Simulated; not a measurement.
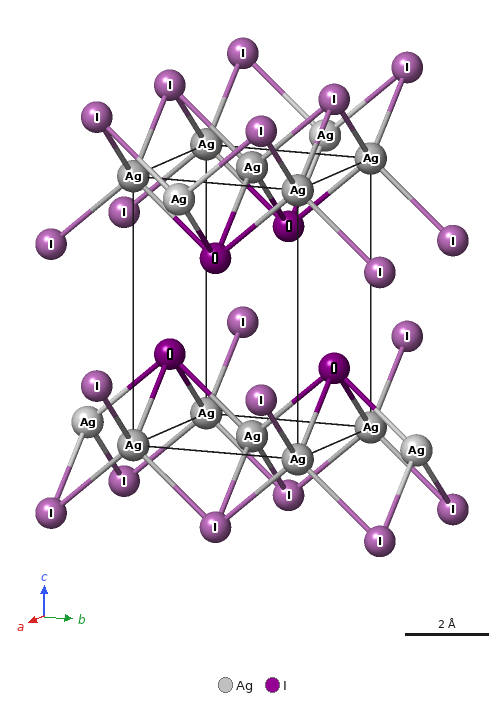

*The structure as given in the input (ball-and-stick view of the cell of the calculation, seen slightly off an axis; neighbours outside the cell are drawn fainter). An atom can appear more than once, as a periodic image.*

## Single-point calculation, with input and output: AgI

The run: single-point calculation of AgI (P4/nmm, 4 atoms in the cell). Method and program: DFT PBEsol, scalar-relativistic, plane waves, PAW, no spin polarisation.

The structure derives from an entry of the Crystallography Open Database. It belongs to a series of runs on one base structure; here: bands on a fine mesh, Fermi surface.

## The program's output
```
Engine: dft, aarch64-unknown-linux-gnu
Pseudopotentials: kind: paw
Pseudopotential: Ag, paw, valence charge 19, recommended cutoff 420 eV (normal), Ag.paw
Pseudopotential: I, paw, valence charge 17, recommended cutoff 420 eV (normal), I.paw
Functional definition: PBEsol
  exchange = pbesol_x
  correlation = pbesol_c
Crystal: 4 atoms, lattice volume = 125.858 Å³
Basis set: ecut = 420 eV, 2471 PW (Γ), exchange–correlation on 60×60×90 points (8 copies of the dense FFT grid, shifted against one another)
Bands: 44, of which v1, the nominal top of the filled ones, is band 36 counted from 1 (35 counted from 0)
Symmetry: 16 space group operations
Space group: P4/nmm (ITA 129), of the structure as read, at distance tolerance 5.0e-5 Å
k-points: 60 of 384
Non-local potential: Ag, projectors of the file, l = 0: 3, l = 1: 2, l = 2: 2, l = 3: 1
Non-local potential: I, projectors of the file, l = 0: 2, l = 1: 2, l = 2: 2, l = 3: 2
PAW form: soft (Blöchl's): semilocal exchange-correlation on the pseudo side does not see the compensation charge
PAW frozen core: Ag, regenerated for the run's functional, and the local potential with it (the file was generated under x = pbe(κ = 0.804, μ = 0.2195149727645171), c = pbe(β = 0.06672455060314922))
PAW frozen core: I, regenerated for the run's functional, and the local potential with it (the file was generated under x = pbe(κ = 0.804, μ = 0.2195149727645171), c = pbe(β = 0.06672455060314922))
PAW one-centre angular grid: Ag, 590 points (default); XC on 64 Gauss nodes
PAW one-centre angular grid: I, 590 points (default); XC on 64 Gauss nodes
Initial density: superposition of atomic densities (neutral atoms: chi_scale 0, normalization atom), corrected by the library's trained network
Initial wavefunctions: pseudopotential atomic-orbital guess
Functional: x = pbesol(κ = 0.804, μ = 0.12345679012345678), c = pbesol(β = 0.046)
SCF iter   1: F=—  HF=-29909.854236 eV  |F-HF|=—  |Δ(HF+E_count)|=         —  Δρ=4.48e-3  dr2=2.42e-2  ethr=1.77e-3  ⟨swp⟩=8.3  Hψ=11639  notcnv=0  defer=24
preconditioner: auto → Resta (q_TF=auto, 2.486 Å⁻¹)  ε∞=5.1  [insulator: Δε(μ)=1.295 eV  Ē_g=9.811 eV  σ=0.050 eV  W_gap=1.00  n_scr=36 (ndim 8)  ℏωp=19.9 eV  f_vac=0.186  D(μ)=0.00/eV (n_scr^D=0)  ε∞_Penn≈5.1]
SCF iter   2: F=—  HF=-29909.848163 eV  |F-HF|=—  |Δ(HF+E_count)|=   6.07e-3  Δρ=1.42e-3  dr2=3.40e-3  ethr=3.36e-5  ⟨swp⟩=2.0  Hψ=4370  notcnv=0  defer=131
SCF iter   3: F=—  HF=-29909.847868 eV  |F-HF|=—  |Δ(HF+E_count)|=   2.96e-4  Δρ=6.26e-4  dr2=6.12e-4  ethr=4.72e-6  ⟨swp⟩=2.0  Hψ=3445  notcnv=0  defer=131
SCF iter   4: F=—  HF=-29909.848027 eV  |F-HF|=—  |Δ(HF+E_count)|=   1.60e-4  Δρ=1.60e-4  dr2=5.46e-5  ethr=8.51e-7  ⟨swp⟩=2.0  Hψ=3425  notcnv=0  defer=131
SCF iter   5: F=—  HF=-29909.848109 eV  |F-HF|=—  |Δ(HF+E_count)|=   8.15e-5  Δρ=5.25e-5  dr2=6.81e-6  ethr=7.58e-8  ⟨swp⟩=2.0  Hψ=3527  notcnv=0  defer=131
SCF iter   6: F=—  HF=-29909.848124 eV  |F-HF|=—  |Δ(HF+E_count)|=   1.57e-5  Δρ=1.40e-5  dr2=3.78e-7  ethr=9.46e-9  ⟨swp⟩=2.0  Hψ=3527  notcnv=0  defer=131
SCF iter   7: F=—  HF=-29909.848124 eV  |F-HF|=—  |Δ(HF+E_count)|=   6.32e-7  Δρ=3.79e-6  dr2=2.26e-8  ethr=5.25e-10  ⟨swp⟩=2.0  Hψ=3537  notcnv=0  defer=131
SCF iter   8: F=—  HF=-29909.848124 eV  |F-HF|=—  |Δ(HF+E_count)|=   4.62e-8  Δρ=1.52e-6  dr2=3.30e-9  ethr=3.14e-11  ⟨swp⟩=2.0  Hψ=4155  notcnv=0  defer=131
SCF iter   9: F=—  HF=-29909.848124 eV  |F-HF|=—  |Δ(HF+E_count)|=   4.47e-9  Δρ=4.23e-7  dr2=3.16e-10  ethr=4.58e-12  ⟨swp⟩=2.0  Hψ=4155  notcnv=0  defer=131
SCF iter  10: F=—  HF=-29909.848124 eV  |F-HF|=—  |Δ(HF+E_count)|=  8.37e-10  Δρ=1.16e-7  dr2=1.48e-11  ethr=1.00e-12  ⟨swp⟩=2.0  Hψ=3491  notcnv=0  defer=131
SCF iter  11: F=-29909.848124 eV  HF=-29909.848124 eV  |F-HF|=0.00e0  |Δ(HF+E_count)|=  2.91e-11  Δρ=5.36e-8  dr2=3.10e-12  ethr=1.00e-12  ⟨swp⟩=12.7  Hψ=14515  notcnv=0
SCF 1 converged in 11 iterations: F = -29909.848124 eV  dr2 = 3.10e-12
  greatest PAW one-centre occupation: 1.001 electrons in one spin orbital (limit 2), on the Ag atom at site 1 (counted from 0), in its partial waves of l = 0
```

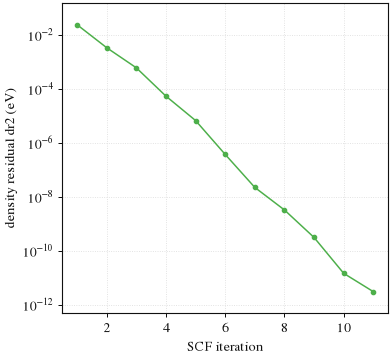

*Convergence of the self-consistent field: density residual dr2 against the SCF iteration.*

The residual falls at every step.

```
NSCF: frozen V_eff on 105 k-points
SCF converged after 11 iterations
Free energy (F): -29909.848124 eV
Harris-Foulkes:  -29909.848124 eV  (|F-HF|=0.00e0)
Internal energy: -29909.848124 eV  (E = F + TS)
E sigma→0 (E₀):  -29909.848124 eV
Fermi energy:    8.367886 eV
--- Per-component energies (eV) ---
  E_band       = -1500.719347
  E_kinetic    = 1434.017580
  E_local      = -11763.714872  (includes V_loc(G=0)·N_el)
  E_nonlocal   = -8.240883
  E_hartree    = 5610.625492
  E_xc         = -619.017191
  E_vxc        = -722.003840  (∫ρ·V_xc dr)
  E_paw        = -17146.079021  (= ΣΔE_a)
  E_vpaw       = -1662.028700  (= ΣTr[D̂ρ^β])
  E_aug_tail   = 0.000584  (compensation charges beyond the density's cutoff)
  E_ewald      = -7418.909574
  E_core_change = 1.469762  (= ΣΔE_core)
  E_smearing   = -0.000000  (= −TS)
  E_closure    = -0.000000  (closes the sum)
  Σ components = -29909.848124   (vs F -29909.848124, Δ=0.00e0)
--- Forces (eV/Å), atoms counted from 1 ---
  atom   1  Ag     0.00000000     0.00000000     0.00000000
  atom   2  Ag     0.00000000     0.00000000    -0.00000000
  atom   3  I      0.00000000     0.00000000     0.00765504
  atom   4  I      0.00000000     0.00000000    -0.00765504
  max |Σ_I F_I| component: 4.16e-17 eV/Å
--- Stress (GPa, compression-positive) ---
       -0.239439       0.000000       0.000000
        0.000000      -0.239439       0.000000
        0.000000       0.000000      -0.146717
  P = ⅓ Tr σ = -0.2085 GPa (-2.085 kbar)
--- Band table (eV; the first three rows and the last of 60) ---
  k-point 0: bands = ["-83.0348", "-83.0303", "-46.5961", "-46.5961", "-46.5586", "-46.5586", "-46.5530", "-46.5461", "-37.0357", "-37.0357", "-37.0223", "-37.0223", "-37.0220", "-37.0220", "-36.9743", "-36.9740", "-36.9721", "-36.9719", "-5.1838", "-4.6971", "2.5118", "3.0599", "3.2694", "3.2694", "3.3708", "4.2262", "4.2262", "4.6638", "4.6717", "5.0172", "5.5349", "6.0059", "6.0059", "6.9146", "7.7033", "7.7033", "9.0312", "11.7518", "11.7596", "13.0042", "13.0042", "13.6300", "16.2757", "16.7300"]
  k-point 1: bands = ["-83.0348", "-83.0303", "-46.5961", "-46.5961", "-46.5586", "-46.5586", "-46.5530", "-46.5461", "-37.0357", "-37.0356", "-37.0223", "-37.0223", "-37.0220", "-37.0220", "-36.9743", "-36.9740", "-36.9721", "-36.9719", "-5.1538", "-4.7327", "2.5501", "3.0273", "3.2544", "3.2544", "3.3708", "4.2409", "4.2409", "4.6738", "4.7123", "5.0172", "5.5349", "6.0657", "6.0657", "6.6998", "7.6034", "7.6034", "9.3851", "11.7711", "11.8044", "13.1407", "13.1407", "13.3878", "15.4858", "17.0946"]
  k-point 2: bands = ["-83.0348", "-83.0303", "-46.5961", "-46.5961", "-46.5586", "-46.5586", "-46.5530", "-46.5461", "-37.0357", "-37.0356", "-37.0223", "-37.0223", "-37.0219", "-37.0219", "-36.9743", "-36.9740", "-36.9721", "-36.9719", "-5.0702", "-4.8274", "2.6502", "2.9389", "3.2260", "3.2260", "3.3708", "4.2682", "4.2682", "4.6780", "4.8230", "5.0172", "5.5349", "6.2123", "6.2123", "6.3468", "7.3810", "7.3810", "10.1177", "11.7261", "11.9502", "12.9460", "13.4435", "13.4435", "14.4348", "16.4265"]
  k-point 59: bands = ["-83.0325", "-83.0325", "-46.5998", "-46.5998", "-46.5554", "-46.5554", "-46.5495", "-46.5495", "-37.0355", "-37.0355", "-37.0223", "-37.0223", "-37.0222", "-37.0222", "-36.9736", "-36.9736", "-36.9721", "-36.9721", "-4.6472", "-4.6472", "2.9905", "2.9905", "3.6981", "3.6981", "3.9135", "3.9135", "3.9733", "3.9733", "4.7635", "4.7635", "5.1178", "5.1178", "5.4482", "5.4482", "6.1587", "6.1587", "12.2008", "12.2008", "12.2409", "12.2409", "14.1465", "14.1465", "14.3321", "14.3321"]
--- Fermi surface from the table of eigenstates not read: on its mesh, or on one of the eight of every second point, the electrons fill whole bands (an insulator's do; a metal wants a denser output.eigenstates.nscf_kmesh) ---
```

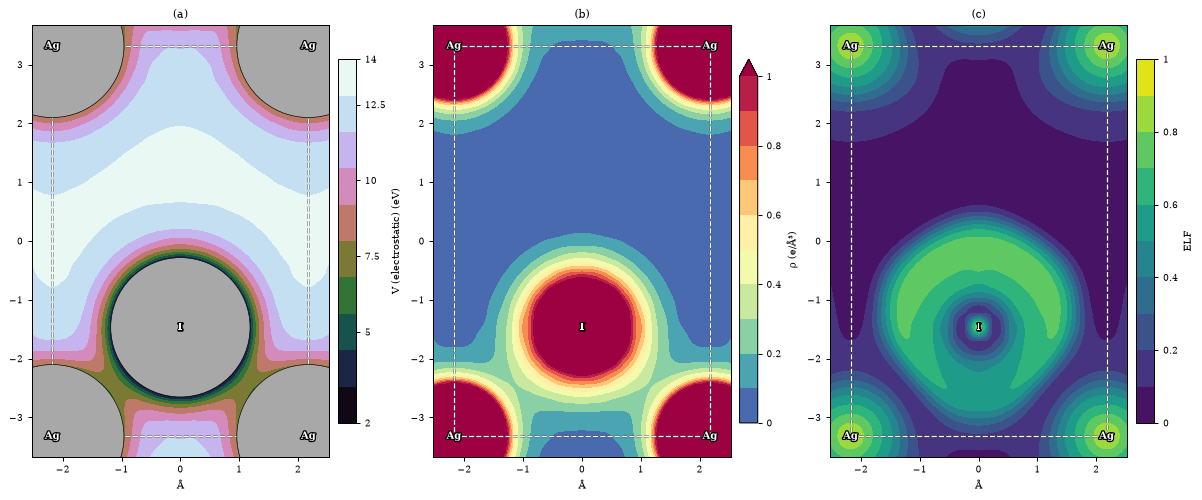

*(a) electrostatic potential energy of an electron; (b) valence electron density; (c) ELF on the (100) plane of the conventional cell. Grey discs, where drawn, cover atomic cores.*

Atoms in the plane: Ag and I. Ag–I (2.86 Å): ρ at the midpoint is about 0.31 e/Å³; the ELF peaks at about 0.65 in the valence shell of I, 1.1 Å from its nucleus, and drops to about 0.15 between the two atoms. Away from the nuclei the density in this plane falls to 0.005 e/Å³ at its lowest. The strong features right at Ag lie inside the PAW spheres (semicore, d or f shells) and say nothing about bonding. Outside the cores the potential energy rises away from the atoms and is highest about 2.5 Å from the nearest atoms; outside the discs it spans about 10 eV, and its zero is arbitrary. Core electrons are frozen (PAW), so the fields are smoothed inside the atomic spheres.

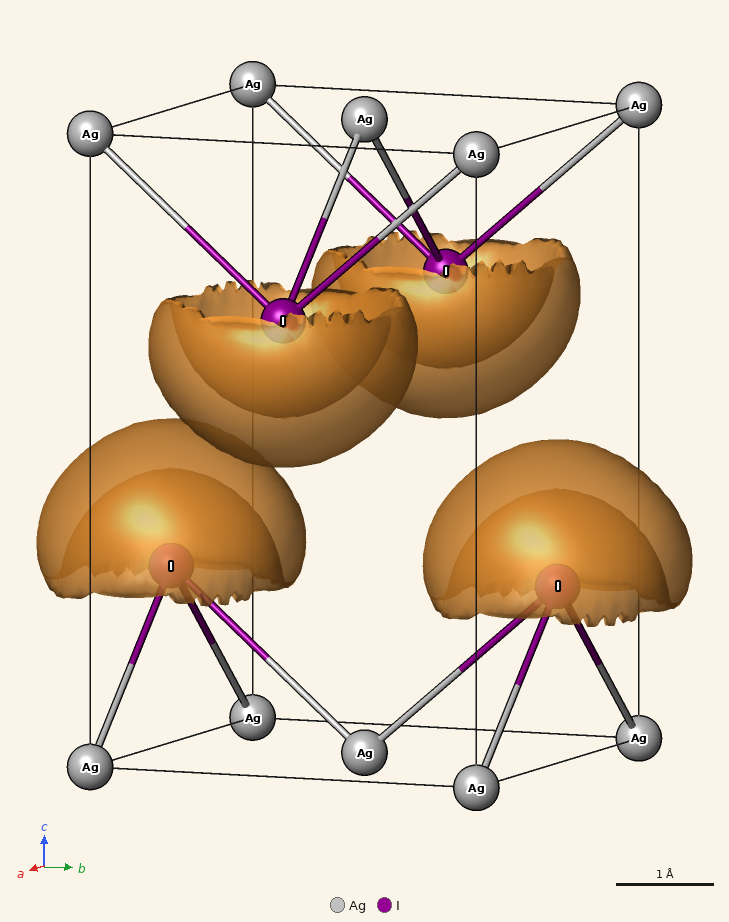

*Isosurface of the ELF at 0.7 (orange), seen slightly off an axis. Core shells and regions of very low density are left out. Sticks mark near contacts. The outline is the cell set on symmetry axes.*

Profiles from the grid: Ag–I (2.86 Å): the ELF peaks at about 0.65 in the valence shell of I, 1.1 Å from its nucleus, and drops to about 0.15 between the two atoms.

This output came from the following input.

## The input
```yaml
crystal:
  lattice:
    - [4.3549895871, 0.0, 0.0]
    - [0.0, 4.3549895871, 0.0]
    - [0.0, 0.0, 6.6360242521]
  atoms:
    - { symbol: Ag, position: [0.0, 0.0, 0.0] }
    - { symbol: Ag, position: [0.5, 0.5, 0.0] }
    - { symbol: I, position: [0.5, 0.0, 0.2789761717] }
    - { symbol: I, position: [0.0, 0.5, 0.7210238283] }
basis:
  ecutwfc: 420
  ecutrho_ratio: 4
kpoints:
  mp_grid: { grid: [8, 8, 6] }
hamiltonian:
  xc: pbesol
scf:
  occupations: { method: gaussian, width: 0.05 }
output:
  forces: true
  stress: true
  eigenvalues: true
  eigenstates:
    nscf_kmesh: { grid: [10, 10, 8] }
    de_dk: true
    e_range: [-2.5, 3.827899143894]
  write_density: true
  write_potential: true
  elf: true
  volumetric_format: npy
```

Launch command:
```bash
dft run input.yaml --threads 4 --pin off --max-ram 9216MiB --backend cpu --events-out ev --progress --plain --runs-dir out
```

## Results in brief

```json
{"quantity": "outcome", "value": "converged"}
{"quantity": "space group (tolerance 0.01 Å)", "value": "P4/nmm (129)"}
{"quantity": "electrons treated", "value": "72"}
{"quantity": "free energy", "value": "−29909.8481 eV"}
{"quantity": "Fermi energy", "value": "8.368 eV"}
{"quantity": "gap on the k-point mesh", "value": "1.33 eV"}
{"quantity": "pressure", "value": "−0.21 GPa"}
{"quantity": "largest force (length of the vector)", "value": "0.008 eV/Å"}
{"quantity": "hardware", "value": "4 threads of Arm Neoverse V2, 24 GiB of memory available, shared host"}
{"quantity": "wall time", "value": "12 s (CPU time 47 s)"}
{"quantity": "peak memory", "value": "0.67 GiB"}
```
